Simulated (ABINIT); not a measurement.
**A GW chain in ABINIT: P2Ru (Pnnm)**

How does a plane-wave GW calculation on P2Ru (Pnnm) run from the first input to the gap?

Method: LDA and many-body steps on it, plane waves, in ABINIT 10.8.3.

## 1. Set-up

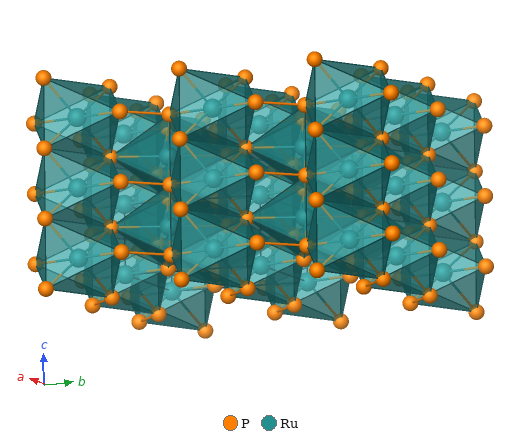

Start, viewed slightly off an axis; phosphorus orange, ruthenium teal. 2×2×2 cells are drawn. Some periodic images of atoms are drawn too.

The cell and positions come from the Crystallography Open Database and are kept as given unless a step says otherwise.

## 2. Ground state

This step: ABINIT 10.8.3; DFT, LDA, plane waves, norm-conserving pseudopotentials.

The ground-state density comes first.

run.abi

```
acell 3*1.0 Angstrom
rprim 
  5.116900000000 0.000000000000 0.000000000000
  0.000000000000 5.891500000000 0.000000000000
  0.000000000000 0.000000000000 2.870900000000
ntypat 2
znucl 15 44
natom 6
typat 1 1 1 1 2 2
xred 
  0.161700000000 0.372700000000 0.000000000000
  0.838300000000 0.627300000000 0.000000000000
  0.661700000000 0.127300000000 0.500000000000
  0.338300000000 0.872700000000 0.500000000000
  0.000000000000 -0.000000000000 0.000000000000
  0.500000000000 0.500000000000 0.500000000000
pp_dirpath "pseudos"
pseudos "P.upf, Ru.upf"
ecut 40
ngkpt 4 4 8
nshiftk 1
shiftk 0 0 0
kptopt 1
chksymbreak 0
nband 33
occopt 1
tolvrs 1e-10
nstep 60
prtwf 0
optforces 0
optstress 0
indata_prefix "in"
outdata_prefix "out"
tmpdata_prefix "tmp"
```

Command:

```bash
$ OMP_NUM_THREADS=1 mpirun -n 4 abinit run.abi > log
```

Numbers of over 12 decimals in the logs are rounded to 6 here.

What it wrote:

```text
.Version 10.8.3 of ABINIT. v10.8.2 released Aug 2026.

 Symmetries : space group Pn n m (# 58); Bravais oP (primitive ortho.)
================================================================================
 Values of the parameters that define the memory need of the present run
     intxc =       0    ionmov =       0      iscf =       7    lmnmax =       6
     lnmax =       6     mgfft =      64  mpssoang =       3    mqgrid =    3170
     natom =       6  nloc_mem =       1    nspden =       1   nspinor =       1
    nsppol =       1      nsym =       8    n1xccc =    2501    ntypat =       2
    occopt =       1   xclevel =       1
-    mband =          33        mffmem =           1         mkmem =          12
       mpw =        7082          nfft =      122880          nkpt =          45
================================================================================
  Rough estimation (10% accuracy) of disk space for files :
================================================================================

--------------------------------------------------------------------------------
------------- Echo of variables that govern the present computation ------------
--------------------------------------------------------------------------------
 -outvars: echo values of preprocessed input variables --------
            acell      1.8897261259E+00  1.8897261259E+00  1.8897261259E+00 Bohr

      chksymbreak           0
             ecut      4.00000000E+01 Hartree
-          fftalg         312

              ixc       -1012
              kpt      0.00000000E+00  0.00000000E+00  0.00000000E+00
                       2.50000000E-01  0.00000000E+00  0.00000000E+00
                       5.00000000E-01  0.00000000E+00  0.00000000E+00
                       0.00000000E+00  2.50000000E-01  0.00000000E+00
                       2.50000000E-01  2.50000000E-01  0.00000000E+00
                       5.00000000E-01  2.50000000E-01  0.00000000E+00
                       0.00000000E+00  5.00000000E-01  0.00000000E+00
                       2.50000000E-01  5.00000000E-01  0.00000000E+00
                       5.00000000E-01  5.00000000E-01  0.00000000E+00
   [... 34 further rows ...]
                       2.50000000E-01  5.00000000E-01  5.00000000E-01
                       5.00000000E-01  5.00000000E-01  5.00000000E-01
         kptrlatt        4    0    0      0    4    0      0    0    8
          kptrlen      3.86781585E+01
P           mkmem          12
            natom           6
            nband          33
            ngfft          60      64      32
             nkpt          45
            nstep          60
             nsym           8
           ntypat           2
              occ      2.000000  2.000000  2.000000  2.000000  2.000000  2.000000
                       2.000000  2.000000  2.000000  2.000000  2.000000  2.000000
                       2.000000  2.000000  2.000000  2.000000  2.000000  2.000000
                       2.000000  2.000000  2.000000  2.000000  2.000000  2.000000
                       2.000000  2.000000  0.000000  0.000000  0.000000  0.000000
[...]
optforces           0
        optstress           0
            prtwf           0
            rprim      5.1169000000E+00  0.0000000000E+00  0.0000000000E+00
[...]
spgroup          58

           tolvrs      1.00000000E-10

             xred      1.6170000000E-01  3.7270000000E-01  0.0000000000E+00
[...]
znucl       15.00000   44.00000

================================================================================

 chkinp: Checking input parameters for consistency.

================================================================================
== DATASET  1 ==================================================================
-   mpi_nproc: 4, omp_nthreads: 1 (-1 if OMP is not activated)

--- !DatasetInfo
iteration_state: {dtset: 1, }
dimensions: {natom: 6, nkpt: 45, mband: 33, nsppol: 1, nspinor: 1, nspden: 1, mpw: 7082, }
cutoff_energies: {ecut:  40.0, pawecutdg:  -1.0, }
electrons: {nelect:   5.20000000E+01, charge:   0.00000000E+00, occopt:   1.00000000E+00, tsmear:   1.00000000E-02, }

 Real(R)+Recip(G) space primitive vectors, cartesian coordinates (Bohr,Bohr^-1):
 R(1)=  9.6695396  0.0000000  0.0000000  G(1)=  0.1034175  0.0000000  0.0000000
 R(2)=  0.0000000 11.1333215  0.0000000  G(2)=  0.0000000  0.0898205  0.0000000
 R(3)=  0.0000000  0.0000000  5.4252147  G(3)=  0.0000000  0.0000000  0.1843245
 Unit cell volume ucvol=  5.8404657E+02 bohr^3
 Angles (23,13,12)=  9.00000000E+01  9.00000000E+01  9.00000000E+01 degrees

 getcut: wavevector=  0.0000  0.0000  0.0000  ngfft=  60  64  32
         ecut(hartree)=     40.000   => boxcut(ratio)=   2.01911

--- Pseudopotential description ------------------------------------------------
- P Generated using ONCVPSP code by D. R. Hamann
- 15.00000   5.00000  180309                  znucl, zion, pspdat
12 -1012 2 -1 1298                            pspcod,pspxc,lmax,lloc,mmax
     nproj     2     2     2
  pspatm : epsatm=    7.03163270
         --- l  ekb(1:nproj) -->
[...]
pspatm: atomic psp has been read  and splines computed

- Ru Generated using ONCVPSP code by D. R. Hamann
- 44.00000  16.00000  180309                  znucl, zion, pspdat
12 -1012 2 -1 1548                            pspcod,pspxc,lmax,lloc,mmax
     nproj     2     2     2
  pspatm : epsatm=   20.30498890
         --- l  ekb(1:nproj) -->
[...]
pspatm: atomic psp has been read  and splines computed

   3.57429845E+03                                ecore*ucvol(ha*bohr**3)
--------------------------------------------------------------------------------

_setup2: Arith. and geom. avg. npw (full set) are    7057.367    7057.361

================================================================================

--- !BeginCycle
iteration_state: {dtset: 1, }
solver: {iscf: 7, nstep: 60, nline: 4, wfoptalg: 0, }
tolerances: {tolvrs: 1.00E-10, }

     iter   Etot(hartree)      deltaE(h)  residm     vres2
 ETOT  1  -229.69447762610    -2.297E+02 9.023E-02 1.502E+03
 ETOT  2  -228.20661090500     1.488E+00 6.776E-02 1.113E+04
 ETOT  3  -230.20997366728    -2.003E+00 7.383E-03 1.758E+02
 ETOT  4  -230.24010816391    -3.013E-02 5.804E-03 2.348E+00
 ETOT  5  -230.24037744924    -2.693E-04 1.028E-03 9.686E-01
 ETOT  6  -230.24052638893    -1.489E-04 8.248E-04 2.054E-02
 ETOT  7  -230.24053100110    -4.612E-06 5.496E-04 2.063E-04
 ETOT  8  -230.24053102460    -2.350E-08 1.286E-03 3.393E-05
 ETOT  9  -230.24053102955    -4.948E-09 7.647E-04 4.250E-07
 ETOT 10  -230.24053102962    -6.915E-11 1.466E-03 2.076E-09
 ETOT 11  -230.24053102962    -1.535E-12 6.276E-04 3.100E-10
 ETOT 12  -230.24053102962    -8.527E-13 1.011E-03 4.264E-13

 At SCF step   12       vres2   =  4.26E-13 < tolvrs=  1.00E-10 =>converged.

--- !ResultsGS
iteration_state: {dtset: 1, }
comment   : Summary of ground state results
lattice_vectors:
- [  9.6695396,   0.0000000,   0.0000000, ]
- [  0.0000000,  11.1333215,   0.0000000, ]
- [  0.0000000,   0.0000000,   5.4252147, ]
lattice_lengths: [   9.66954,   11.13332,    5.42521, ]
lattice_angles: [ 90.000,  90.000,  90.000, ] # degrees, (23, 13, 12)
lattice_volume:   5.8404657E+02
convergence: {deltae: -8.527E-13, res2:  4.264E-13, residm:  1.011E-03, diffor:  0.000E+00, }
etotal    :  -2.30240531E+02
entropy   :   0.00000000E+00
fermie    :   3.85960023E-01
cartesian_stress_tensor: null
pressure_GPa: null
xred      :
- [  1.6170E-01,   3.7270E-01,   0.0000E+00,  P]
- [  8.3830E-01,   6.2730E-01,   0.0000E+00,  P]
- [  6.6170E-01,   1.2730E-01,   5.0000E-01,  P]
- [  3.3830E-01,   8.7270E-01,   5.0000E-01,  P]
- [  0.0000E+00,   0.0000E+00,   0.0000E+00, Ru]
- [  5.0000E-01,   5.0000E-01,   5.0000E-01, Ru]
cartesian_forces: null
force_length_stats: {min: null, max: null, mean: null, }

 Integrated electronic density in atomic spheres:
 ------------------------------------------------
 Atom  Sphere_radius  Integrated_density
[...]
================================================================================

 ----iterations are completed or convergence reached----

 Mean square residual over all n,k,spin=   12.066E-07; max=  10.114E-04
 reduced coordinates (array xred) for    6 atoms
[...]
0.838300000000      0.627300000000      0.000000000000
       0.661700000000      0.127300000000      0.500000000000
       0.338300000000      0.872700000000      0.500000000000
       0.000000000000      0.000000000000      0.000000000000
       0.500000000000      0.500000000000      0.500000000000
 rms dE/dt=  0.0000E+00; max dE/dt=  0.0000E+00; dE/dt below (all hartree)
    1       0.000000000000      0.000000000000      0.000000000000
    2       0.000000000000      0.000000000000      0.000000000000
    3       0.000000000000      0.000000000000      0.000000000000
    4       0.000000000000      0.000000000000      0.000000000000
    5       0.000000000000      0.000000000000      0.000000000000
    6       0.000000000000      0.000000000000      0.000000000000

 cartesian coordinates (angstrom) at end:
    1      0.827403     2.195762     0.000000
    2      4.289497     3.695738     0.000000
    3      3.385853     0.749988     1.435450
    4      1.731047     5.141512     1.435450
    5      0.000000     0.000000     0.000000
    6      2.558450     2.945750     1.435450
 length scales=  1.889726125908  1.889726125908  1.889726125908 bohr
              =  1.000000000000  1.000000000000  1.000000000000 angstroms
 prteigrs : about to open file out_EIG
 Fermi (or HOMO) energy (hartree) =   0.38596   Average Vxc (hartree)=  -0.45214
 Eigenvalues (hartree) for nkpt=  45  k points:
 kpt#   1, nband= 33, wtk=  0.00781, kpt=  0.0000  0.0000  0.0000 (reduced coord)
  -2.26663   -2.26661   -1.17258   -1.17244   -1.16671   -1.16667   -1.16095   -1.16069
  -0.12940   -0.05983    0.02919    0.05055    0.14242    0.18296    0.20205    0.23405
   0.24857    0.27797    0.27806    0.30030    0.30917    0.31183    0.34143    0.35529
   0.36643    0.37620    0.44352    0.49904    0.51290    0.53157    0.55938    0.60069
   0.62831
 prteigrs : prtvol=0 or 1, do not print more k-points.

--- !EnergyTerms
iteration_state     : {dtset: 1, }
comment             : Components of total free energy in Hartree
kinetic             :  7.56357490515267E+01
hartree             :  5.42712203066664E+01
xc                  : -4.24696117697193E+01
Ewald energy        : -1.61580760231594E+02
psp_core            :  6.11988601609531E+00
local_psp           : -1.81502982932052E+02
non_local_psp       :  1.92859685294585E+01
total_energy        : -2.30240531029619E+02
total_energy_eV     : -6.26516401932674E+03
band_energy         : -1.53639148957398E+01

== END DATASET(S) ==============================================================
================================================================================

 -outvars: echo values of variables after computation  --------
           etotal     -2.3024053103E+02
            nband          33
             nkpt          45
          spgroup          58
 [... the other variables as echoed above ...]

 Calculation completed.
```

It took 2 min on 4 MPI ranks of Arm Neoverse V1, shared host; peak memory 0.49 GiB; 8 min of CPU time.

Numbers from this step:

```
total energy               : -6265.1640 eV
gap                        : 0.4607 eV
k of the valence top       : 0, 0.5, 0.5
k of the conduction bottom : 0, 0, 0.25
least direct gap           : 0.9486 eV
```

The gap is indirect, with the least direct gap 0.49 eV higher.

(Part 1 of 3 ends here.)

[Paths, hosts, dates, memory and timing lines, banners, echoed tables and standing remarks are left out of the program output.]

[Logs are printed without paths, hosts, clocks, repeated set-up lines and the standing remarks that a program may print on its own settings, such as how far it seeks lower states.]

[Runs of the session that timed out or met a known fault of the program may be left out.]

[Hosts, paths, dates, database ids (printed as entryN), source tags and the programs' standing remarks are cut or masked in the printed files.]

[G0W0 gaps are taken among the corrected bands and points alone; a level outside them can change the order at an edge.]

[Where the unnamed code stands beside ABINIT at settings called matched, ABINIT's density can come from a denser mesh and the files from another edition; pairs whose starting gaps differed by over 0.03 eV were left out, so agreement reads better than it is.]
